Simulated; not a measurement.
Geometry relaxation of TiO2 (part 1 of 2)

- system: TiO2 (C2/m, 6 atoms in the cell)
- method: DFT PBE+D3(BJ), scalar-relativistic, plane waves, PAW, no spin polarisation

The structure was made by a generator, so it may or may not be a known phase.

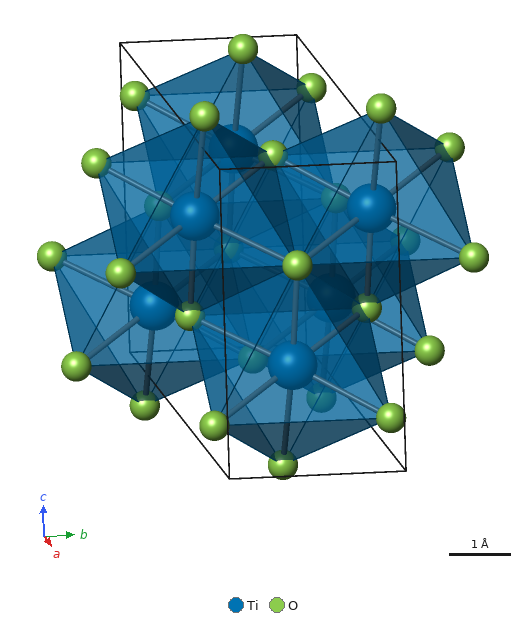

Figure 1. The structure as given in the input (polyhedral view of the cell 2 times as large as that of the calculation, set on its symmetry axes, seen slightly off an axis; polyhedra are completed across the faces of the cell).

The input
```yaml
crystal:
  lattice:
    - [4.4967313659, -1.4938094738, -0.0059627154]
    - [4.4967313659, 1.4938094738, -0.0059627154]
    - [-0.8892502101, 0.0, 5.0830999183]
  atoms:
    - { symbol: Ti, position: [0.2734537544, 0.2734537544, 0.2623705673] }
    - { symbol: Ti, position: [0.7265462456, 0.7265462456, 0.7376294327] }
    - { symbol: O, position: [0.6429916704, 0.6429916704, 0.3811553846] }
    - { symbol: O, position: [0.1389903873, 0.1389903873, 0.8850646607] }
    - { symbol: O, position: [0.3570083296, 0.3570083296, 0.6188446154] }
    - { symbol: O, position: [0.8610096127, 0.8610096127, 0.1149353393] }
basis:
  ecutwfc: 420
kpoints:
  mp_grid: { grid: [8, 8, 6] }
hamiltonian:
  xc: pbe
  dispersion: d3bj
scf:
  occupations: { method: fixed }
output:
  forces: true
  stress: true
  eigenvalues: true
relax:
  adjacent_minimum: "off"
  f_tol: 0.001
  max_steps: 60
  cell: { stress_tol: 0.01 }
```

Hardware: 1 thread of Arm Neoverse V2, 24 GiB of memory available, shared host.

Launch command:
```bash
dft run input.yaml --threads 1 --pin off --max-ram 2560MiB --backend cpu --events-out ev --progress --plain --runs-dir out
```

Log
```
Engine: dft, aarch64-unknown-linux-gnu
Pseudopotentials: kind: paw
Pseudopotential: Ti, paw, valence charge 12, recommended cutoff 420 eV (normal), Ti.paw
Pseudopotential: O, paw, valence charge 6, recommended cutoff 420 eV (normal), O.paw
Functional definition: PBE
  parameter kappa = 0.804
  parameter beta = 0.06672455060314922
  exchange = pbe_x(kappa = kappa, mu = beta*pi^2/3)
  correlation = pbe_c(beta = beta)
Crystal: 6 atoms, lattice volume = 68.273 Å³
Basis set: ecut = 420 eV, 1321 PW (Γ), exchange–correlation on 64×64×72 points (8 copies of the dense FFT grid, shifted against one another)
Bands: 30, of which v1, the nominal top of the filled ones, is band 24 counted from 1 (23 counted from 0)
Symmetry: 4 space group operations
Space group: C2/m (ITA 12), of the structure as read, at distance tolerance 4.1e-5 Å
k-points: 114 of 384
Non-local potential: Ti, projectors of the file, l = 0: 3, l = 1: 2, l = 2: 3, l = 3: 1
Non-local potential: O, projectors of the file, l = 0: 2, l = 1: 2, l = 2: 1
PAW form: soft (Blöchl's): semilocal exchange-correlation on the pseudo side does not see the compensation charge
PAW one-centre angular grid: Ti, 590 points (default); XC on 64 Gauss nodes
PAW one-centre angular grid: O, 110 points (default); XC on 64 Gauss nodes
Initial density: superposition of atomic densities (neutral atoms: chi_scale 0, normalization atom), corrected by the library's trained network
Initial wavefunctions: pseudopotential atomic-orbital guess
Functional: x = pbe(κ = 0.804, μ = 0.2195149727645171), c = pbe(β = 0.06672455060314922)
SCF iter   1: F=—  HF=-7277.919002 eV  |F-HF|=—  |Δ(HF+E_count)|=         —  Δρ=5.23e-3  dr2=6.56e-3  ethr=1.77e-3  ⟨swp⟩=4.3  Hψ=12851  notcnv=0  defer=330
preconditioner: auto → Resta (q_TF=auto, 2.573 Å⁻¹)  ε∞=8.1  [insulator: Δε(μ)=2.733 eV  Ē_g=9.513 eV  n_scr=18 (ndim 8)  ℏωp=25.4 eV  f_vac=0.082  ε∞_Penn≈8.1]
SCF iter   2: F=—  HF=-7277.919384 eV  |F-HF|=—  |Δ(HF+E_count)|=   3.82e-4  Δρ=2.67e-3  dr2=2.18e-3  ethr=1.37e-5  ⟨swp⟩=2.1  Hψ=5191  notcnv=0  defer=455
SCF iter   3: F=—  HF=-7277.919823 eV  |F-HF|=—  |Δ(HF+E_count)|=   4.38e-4  Δρ=1.41e-3  dr2=1.18e-3  ethr=4.54e-6  ⟨swp⟩=2.0  Hψ=4921  notcnv=0  defer=454
SCF iter   4: F=—  HF=-7277.919712 eV  |F-HF|=—  |Δ(HF+E_count)|=   1.11e-4  Δρ=3.29e-4  dr2=1.08e-4  ethr=2.45e-6  ⟨swp⟩=2.0  Hψ=4888  notcnv=0  defer=455
SCF iter   5: F=—  HF=-7277.919726 eV  |F-HF|=—  |Δ(HF+E_count)|=   1.34e-5  Δρ=2.35e-4  dr2=4.54e-5  ethr=2.26e-7  ⟨swp⟩=2.0  Hψ=4702  notcnv=0  defer=138
SCF iter   6: F=—  HF=-7277.919698 eV  |F-HF|=—  |Δ(HF+E_count)|=   2.73e-5  Δρ=5.85e-5  dr2=2.39e-6  ethr=9.47e-8  ⟨swp⟩=2.0  Hψ=4694  notcnv=0  defer=134
SCF iter   7: F=—  HF=-7277.919700 eV  |F-HF|=—  |Δ(HF+E_count)|=   1.56e-6  Δρ=2.11e-5  dr2=3.83e-7  ethr=4.99e-9  ⟨swp⟩=2.0  Hψ=4838  notcnv=0  defer=134
SCF iter   8: F=-7277.919700 eV  HF=-7277.919700 eV  |F-HF|=3.92e-8  |Δ(HF+E_count)|=   4.64e-7  Δρ=5.42e-6  dr2=3.48e-8  ethr=2.08e-10  ⟨swp⟩=10.6  Hψ=14723  notcnv=0
SCF 1 converged in 8 iterations: F = -7277.919700 eV  dr2 = 3.48e-8
  greatest PAW one-centre occupation: 0.999 electrons in one spin orbital (limit 2), on the Ti atom at site 1 (counted from 0), in its partial waves of l = 0
relax step   1: F+E_penalty+E_count = -7277.91970039 eV  Δ(F+E_penalty+E_count) = +0.000e0 eV  max|allowed force component| = 3.093e-3 eV/Å  Δτ_max = 0.0000 Å  P = +0.002 GPa  Ω = 68.273 Å³  (8 SCF iters, dr2 threshold 1.00e-7 eV, accepted)
Crystal: 6 atoms, lattice volume = 68.246 Å³
Initial density: handed on by an earlier stage of this run
Initial wavefunctions: those handed on with the density
iter 1 solved again at ethr=3.02e-8 eV; its pass at ethr=3.10e-3 eV (dr2=1.45e-5 eV) is discarded
SCF iter   1: F=—  HF=-7277.919874 eV  |F-HF|=—  |Δ(HF+E_count)|=         —  Δρ=1.79e-4  dr2=1.29e-5  ethr=3.02e-8  ⟨swp⟩=3.0  Hψ=15077  notcnv=0  defer=450
preconditioner: auto → Resta (q_TF=auto, 2.573 Å⁻¹)  ε∞=8.1  [insulator: Δε(μ)=2.728 eV  Ē_g=9.520 eV  n_scr=18 (ndim 8)  ℏωp=25.4 eV  f_vac=0.079  ε∞_Penn≈8.1]
SCF iter   2: F=—  HF=-7277.919854 eV  |F-HF|=—  |Δ(HF+E_count)|=   2.02e-5  Δρ=9.66e-5  dr2=3.34e-6  ethr=2.70e-8  ⟨swp⟩=2.1  Hψ=4547  notcnv=0  defer=135
SCF iter   3: F=—  HF=-7277.919847 eV  |F-HF|=—  |Δ(HF+E_count)|=   6.98e-6  Δρ=5.15e-5  dr2=1.28e-6  ethr=6.95e-9  ⟨swp⟩=2.0  Hψ=4563  notcnv=0  defer=135
SCF iter   4: F=—  HF=-7277.919847 eV  |F-HF|=—  |Δ(HF+E_count)|=   2.10e-7  Δρ=1.96e-5  dr2=2.63e-7  ethr=2.67e-9  ⟨swp⟩=2.0  Hψ=4754  notcnv=0  defer=135
SCF iter   5: F=—  HF=-7277.919847 eV  |F-HF|=—  |Δ(HF+E_count)|=   2.54e-8  Δρ=7.22e-6  dr2=2.45e-8  ethr=5.47e-10  ⟨swp⟩=2.0  Hψ=4633  notcnv=0  defer=135
SCF iter   6: F=-7277.919847 eV  HF=-7277.919847 eV  |F-HF|=1.64e-9  |Δ(HF+E_count)|=   1.06e-8  Δρ=1.57e-6  dr2=1.88e-9  ethr=1.58e-11  ⟨swp⟩=9.2  Hψ=18272  notcnv=0
SCF 2 converged in 6 iterations: F = -7277.919847 eV  dr2 = 1.88e-9
relax step   2: F+E_penalty+E_count = -7277.91984732 eV  Δ(F+E_penalty+E_count) = -1.469e-4 eV  max|allowed force component| = 2.729e-3 eV/Å  Δτ_max = 0.0015 Å  P = +0.004 GPa  Ω = 68.246 Å³  energy of the carried Pulay correction = +1.161e-4 eV  (6 SCF iters, dr2 threshold 7.59e-9 eV, accepted)
Crystal: 6 atoms, lattice volume = 68.243 Å³
iter 1 solved again at ethr=1.80e-8 eV; its pass at ethr=3.10e-3 eV (dr2=8.63e-6 eV) is discarded
SCF iter   1: F=—  HF=-7277.919893 eV  |F-HF|=—  |Δ(HF+E_count)|=         —  Δρ=1.39e-4  dr2=7.08e-6  ethr=1.80e-8  ⟨swp⟩=3.0  Hψ=15069  notcnv=0  defer=317
preconditioner: auto → Resta (q_TF=auto, 2.573 Å⁻¹)  ε∞=8.1  [insulator: Δε(μ)=2.726 eV  Ē_g=9.519 eV  n_scr=18 (ndim 8)  ℏωp=25.4 eV  f_vac=0.079  ε∞_Penn≈8.1]
SCF iter   2: F=—  HF=-7277.919870 eV  |F-HF|=—  |Δ(HF+E_count)|=   2.24e-5  Δρ=7.59e-5  dr2=2.00e-6  ethr=1.48e-8  ⟨swp⟩=2.2  Hψ=4516  notcnv=0  defer=135
SCF iter   3: F=—  HF=-7277.919870 eV  |F-HF|=—  |Δ(HF+E_count)|=   8.51e-8  Δρ=3.77e-5  dr2=7.13e-7  ethr=4.16e-9  ⟨swp⟩=2.2  Hψ=4571  notcnv=0  defer=135
SCF iter   4: F=—  HF=-7277.919870 eV  |F-HF|=—  |Δ(HF+E_count)|=   8.45e-8  Δρ=7.85e-6  dr2=3.48e-8  ethr=1.49e-9  ⟨swp⟩=2.1  Hψ=4762  notcnv=0  defer=135
SCF iter   5: F=—  HF=-7277.919870 eV  |F-HF|=—  |Δ(HF+E_count)|=   1.12e-8  Δρ=7.55e-6  dr2=3.69e-8  ethr=7.25e-11  ⟨swp⟩=3.1  Hψ=6700  notcnv=0  defer=135
SCF iter   6: F=-7277.919870 eV  HF=-7277.919870 eV  |F-HF|=3.63e-10  |Δ(HF+E_count)|=   3.56e-9  Δρ=9.27e-7  dr2=4.88e-10  ethr=2.27e-12  ⟨swp⟩=8.7  Hψ=21391  notcnv=0
SCF 3 converged in 6 iterations: F = -7277.919870 eV  dr2 = 4.88e-10
relax step   3: F+E_penalty+E_count = -7277.91987015 eV  Δ(F+E_penalty+E_count) = -2.283e-5 eV  max|allowed force component| = 1.745e-3 eV/Å  Δτ_max = 0.0014 Å  P = -0.001 GPa  Ω = 68.243 Å³  energy of the carried Pulay correction = +1.314e-4 eV  (6 SCF iters, dr2 threshold 1.09e-9 eV, accepted)
iter 1 solved again at ethr=5.82e-10 eV; its pass at ethr=3.10e-3 eV (dr2=2.79e-7 eV) is discarded
SCF iter   1: F=—  HF=-7277.919890 eV  |F-HF|=—  |Δ(HF+E_count)|=         —  Δρ=3.03e-5  dr2=2.98e-7  ethr=5.82e-10  ⟨swp⟩=2.9  Hψ=14216  notcnv=0
SCF iter   2: F=—  HF=-7277.919867 eV  |F-HF|=—  |Δ(HF+E_count)|=   2.24e-5  Δρ=1.56e-5  dr2=5.12e-8  ethr=5.82e-10  ⟨swp⟩=2.0  Hψ=5739  notcnv=0
SCF iter   3: F=—  HF=-7277.919867 eV  |F-HF|=—  |Δ(HF+E_count)|=   2.60e-9  Δρ=7.42e-6  dr2=1.93e-8  ethr=1.07e-10  ⟨swp⟩=2.0  Hψ=4646  notcnv=0
SCF iter   4: F=—  HF=-7277.919867 eV  |F-HF|=—  |Δ(HF+E_count)|=   1.74e-9  Δρ=1.84e-6  dr2=2.22e-9  ethr=4.01e-11  ⟨swp⟩=2.0  Hψ=4664  notcnv=0
SCF iter   5: F=—  HF=-7277.919867 eV  |F-HF|=—  |Δ(HF+E_count)|=  2.73e-11  Δρ=9.91e-7  dr2=6.69e-10  ethr=1.00e-12  ⟨swp⟩=7.9  Hψ=16838  notcnv=0
SCF iter   6: F=-7277.919867 eV  HF=-7277.919867 eV  |F-HF|=1.27e-11  |Δ(HF+E_count)|=    0.00e0  Δρ=3.41e-7  dr2=1.02e-10  ethr=1.00e-12  ⟨swp⟩=4.0  Hψ=10958  notcnv=0
SCF 4 converged in 6 iterations: F = -7277.919867 eV  dr2 = 1.02e-10
relax step   4: F+E_penalty+E_count = -7277.91986723 eV  Δ(F+E_penalty+E_count) = +2.919e-6 eV  max|allowed force component| = 2.435e-3 eV/Å  Δτ_max = 0.0002 Å  P = +0.001 GPa  Ω = 68.243 Å³  energy of the carried Pulay correction = +1.282e-4 eV  (6 SCF iters, dr2 threshold 4.67e-10 eV, accepted)
Crystal: 6 atoms, lattice volume = 68.247 Å³
iter 1 solved again at ethr=1.45e-9 eV; its pass at ethr=3.10e-3 eV (dr2=6.97e-7 eV) is discarded
SCF iter   1: F=—  HF=-7277.919873 eV  |F-HF|=—  |Δ(HF+E_count)|=         —  Δρ=3.53e-5  dr2=7.06e-7  ethr=1.45e-9  ⟨swp⟩=2.7  Hψ=13485  notcnv=0
preconditioner: auto → Resta (q_TF=auto, 2.573 Å⁻¹)  ε∞=8.1  [insulator: Δε(μ)=2.725 eV  Ē_g=9.518 eV  n_scr=18 (ndim 8)  ℏωp=25.4 eV  f_vac=0.079  ε∞_Penn≈8.1]
SCF iter   2: F=—  HF=-7277.919850 eV  |F-HF|=—  |Δ(HF+E_count)|=   2.26e-5  Δρ=1.90e-5  dr2=1.96e-7  ethr=1.45e-9  ⟨swp⟩=2.3  Hψ=5796  notcnv=0
SCF iter   3: F=—  HF=-7277.919850 eV  |F-HF|=—  |Δ(HF+E_count)|=   3.02e-8  Δρ=1.44e-5  dr2=1.49e-7  ethr=4.08e-10  ⟨swp⟩=2.0  Hψ=5109  notcnv=0
SCF iter   4: F=—  HF=-7277.919850 eV  |F-HF|=—  |Δ(HF+E_count)|=   2.65e-8  Δρ=2.28e-6  dr2=3.16e-9  ethr=3.11e-10  ⟨swp⟩=2.0  Hψ=4443  notcnv=0
SCF iter   5: F=—  HF=-7277.919850 eV  |F-HF|=—  |Δ(HF+E_count)|=  4.44e-10  Δρ=1.25e-6  dr2=1.01e-9  ethr=6.59e-12  ⟨swp⟩=2.9  Hψ=6517  notcnv=0
SCF iter   6: F=-7277.919850 eV  HF=-7277.919850 eV  |F-HF|=2.55e-11  |Δ(HF+E_count)|=  3.37e-11  Δρ=5.08e-7  dr2=1.60e-10  ethr=1.00e-12  ⟨swp⟩=7.7  Hψ=16387  notcnv=0
SCF 5 converged in 6 iterations: F = -7277.919850 eV  dr2 = 1.60e-10
relax step   5: F+E_penalty+E_count = -7277.91985007 eV  Δ(F+E_penalty+E_count) = +1.717e-5 eV  max|allowed force component| = 3.011e-3 eV/Å  Δτ_max = 0.0002 Å  P = -0.016 GPa  Ω = 68.247 Å³  energy of the carried Pulay correction = +1.112e-4 eV  (6 SCF iters, dr2 threshold 3.70e-10 eV, rejected (line search))
Crystal: 6 atoms, lattice volume = 68.244 Å³
iter 1 solved again at ethr=6.34e-10 eV; its pass at ethr=3.10e-3 eV (dr2=3.04e-7 eV) is discarded
SCF iter   1: F=—  HF=-7277.919889 eV  |F-HF|=—  |Δ(HF+E_count)|=         —  Δρ=2.40e-5  dr2=3.07e-7  ethr=6.34e-10  ⟨swp⟩=2.6  Hψ=13611  notcnv=0
preconditioner: auto → Resta (q_TF=auto, 2.573 Å⁻¹)  ε∞=8.1  [insulator: Δε(μ)=2.725 eV  Ē_g=9.519 eV  n_scr=18 (ndim 8)  ℏωp=25.4 eV  f_vac=0.079  ε∞_Penn≈8.1]
SCF iter   2: F=—  HF=-7277.919867 eV  |F-HF|=—  |Δ(HF+E_count)|=   2.25e-5  Δρ=1.28e-5  dr2=8.33e-8  ethr=6.34e-10  ⟨swp⟩=2.0  Hψ=5741  notcnv=0
SCF iter   3: F=—  HF=-7277.919867 eV  |F-HF|=—  |Δ(HF+E_count)|=   1.69e-8  Δρ=7.15e-6  dr2=3.55e-8  ethr=1.74e-10  ⟨swp⟩=2.0  Hψ=5026  notcnv=0
SCF iter   4: F=—  HF=-7277.919867 eV  |F-HF|=—  |Δ(HF+E_count)|=   6.20e-9  Δρ=1.87e-6  dr2=2.31e-9  ethr=7.39e-11  ⟨swp⟩=2.0  Hψ=4646  notcnv=0
SCF iter   5: F=—  HF=-7277.919867 eV  |F-HF|=—  |Δ(HF+E_count)|=  6.00e-11  Δρ=1.03e-6  dr2=7.65e-10  ethr=4.81e-12  ⟨swp⟩=2.4  Hψ=5658  notcnv=0
SCF iter   6: F=—  HF=-7277.919867 eV  |F-HF|=—  |Δ(HF+E_count)|=  1.91e-11  Δρ=3.53e-7  dr2=1.02e-10  ethr=1.59e-12  ⟨swp⟩=2.0  Hψ=4613  notcnv=0
SCF iter   7: F=—  HF=-7277.919867 eV  |F-HF|=—  |Δ(HF+E_count)|=  5.91e-11  Δρ=1.12e-7  dr2=1.26e-11  ethr=1.00e-12  ⟨swp⟩=1.0  Hψ=3287  notcnv=0
SCF iter   8: F=-7277.919867 eV  HF=-7277.919867 eV  |F-HF|=9.09e-13  |Δ(HF+E_count)|=  1.18e-11  Δρ=3.43e-8  dr2=1.11e-12  ethr=1.00e-12  ⟨swp⟩=8.3  Hψ=18419  notcnv=0
SCF 6 converged in 8 iterations: F = -7277.919867 eV  dr2 = 1.11e-12
relax step   6: F+E_penalty+E_count = -7277.91986671 eV  Δ(F+E_penalty+E_count) = +5.219e-7 eV  max|allowed force component| = 6.372e-4 eV/Å  Δτ_max = 0.0001 Å  P = -0.000 GPa  Ω = 68.244 Å³  energy of the carried Pulay correction = +1.273e-4 eV  (8 SCF iters, accepted)
Initial wavefunctions: pseudopotential atomic-orbital guess (no wavefunctions were taken with the density)
iter 1 solved again at ethr=1.14e-8 eV; its pass at ethr=3.10e-3 eV (dr2=5.50e-6 eV) is discarded
SCF iter   1: F=—  HF=-7277.919750 eV  |F-HF|=—  |Δ(HF+E_count)|=         —  Δρ=1.38e-5  dr2=1.56e-8  ethr=1.14e-8  ⟨swp⟩=4.0  Hψ=22753  notcnv=0  defer=455
preconditioner: auto → Resta (q_TF=auto, 2.573 Å⁻¹)  ε∞=8.1  [insulator: Δε(μ)=2.726 eV  Ē_g=9.520 eV  n_scr=18 (ndim 8)  ℏωp=25.4 eV  f_vac=0.079  ε∞_Penn≈8.1]
SCF iter   2: F=—  HF=-7277.919727 eV  |F-HF|=—  |Δ(HF+E_count)|=   2.27e-5  Δρ=6.94e-6  dr2=4.09e-9  ethr=3.26e-11  ⟨swp⟩=2.9  Hψ=6527  notcnv=0  defer=195
SCF iter   3: F=—  HF=-7277.919727 eV  |F-HF|=—  |Δ(HF+E_count)|=   1.65e-8  Δρ=2.16e-6  dr2=2.21e-9  ethr=8.52e-12  ⟨swp⟩=2.0  Hψ=5109  notcnv=0  defer=195
SCF iter   4: F=—  HF=-7277.919727 eV  |F-HF|=—  |Δ(HF+E_count)|=  2.15e-10  Δρ=5.34e-7  dr2=1.06e-10  ethr=4.60e-12  ⟨swp⟩=2.0  Hψ=4648  notcnv=0  defer=195
SCF iter   5: F=—  HF=-7277.919727 eV  |F-HF|=—  |Δ(HF+E_count)|=  3.27e-11  Δρ=1.81e-7  dr2=5.89e-12  ethr=1.00e-12  ⟨swp⟩=1.0  Hψ=3285  notcnv=0  defer=195
SCF iter   6: F=-7277.919727 eV  HF=-7277.919727 eV  |F-HF|=0.00e0  |Δ(HF+E_count)|=  7.28e-12  Δρ=8.96e-8  dr2=2.37e-12  ethr=1.00e-12  ⟨swp⟩=10.8  Hψ=17119  notcnv=0
SCF 7 converged in 6 iterations: F = -7277.919727 eV  dr2 = 2.37e-12
relax step   7: F+E_penalty+E_count = -7277.91972743 eV  Δ(F+E_penalty+E_count) = +1.393e-4 eV  max|allowed force component| = 6.387e-4 eV/Å  Δτ_max = 0.0000 Å  P = -0.004 GPa  Ω = 68.244 Å³  stress off target by 1.89e-2 GPa  SCF on the basis re-selected at this cell (its energy is not comparable with the rows above)  (6 SCF iters)
basis re-selected at this cell: Δ(F+E_penalty+E_count) = +1.393e-4 eV, ΔP = -0.003 GPa vs the last step (what re-selecting the basis moved, of the pressure what is left beyond the Pulay correction that the steps carried, after the strain that the cell walked since its last selection, with what the two solves' SCF thresholds leave and, on support functions, any second-order correction that the steps lacked; it is no measure of the basis error at this ecutwfc). This SCF's stress stands 1.89e-2 GPa from its target on what of the cell is left free (relax.cell.stress_tol is 1.00e-2 GPa) and its largest allowed force component is 6.39e-4 eV/Å (relax.f_tol is 1.00e-3 eV/Å): not within both, so this SCF does not close the relaxation
Crystal: 6 atoms, lattice volume = 68.255 Å³
iter 1 solved again at ethr=5.10e-9 eV; its pass at ethr=3.10e-3 eV (dr2=2.45e-6 eV) is discarded
```

Time and hardware: the PBE+D3(BJ) cell relaxation behind this (6 atoms in its input) took 1.7 min of wall time on one thread of Arm Neoverse V2. The machine was shared with other jobs. The program was a development build.
